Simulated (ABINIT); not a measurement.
# The band structure of NaCl

NaCl in the cubic space group Fm3̄m; a = 5.620 Å. The plot shows bands computed with PBE in ABINIT (a plane-wave cutoff of 1034 eV). Dots are the computed points. Zero is the top of the valence band.

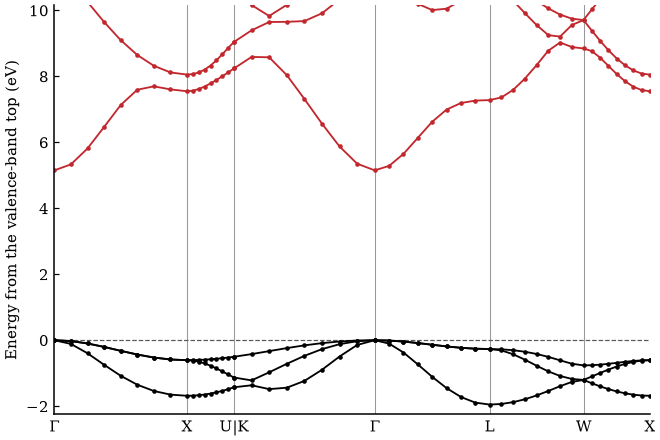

Both band edges lie at Γ on this path. The gap is 5.15 eV and direct on this path, to within 0.01 eV. The top valence bands (3 of them) reach down to −2.0 eV. Gaps from PBE tend to fall short of measured ones, often by a third or more.

| point | highest filled (eV) | lowest empty (eV) | difference (eV) |
| --- | --- | --- | --- |
| Γ | 0.00 | 5.15 | 5.15 |
| X | −0.61 | 7.55 | 8.15 |
| U | −0.50 | 8.24 | 8.74 |
| K | −0.50 | 8.24 | 8.74 |
| L | −0.27 | 7.28 | 7.55 |
| W | −0.76 | 8.84 | 9.61 |

Wall times in the study that this comes from, which may hold more runs than are used here (ABINIT, PBE, NaCl, 2 atoms, cutoff 38 Ha), all on 4 MPI ranks of Arm Neoverse V2, shared host:

| run | k-mesh | wall time |
| --- | --- | --- |
| SCF | 6×6×6 | 7.7 s |
| bands | – | 11 s |

Each time is that of one step. Some steps read the files of earlier runs, which need not all be listed here.
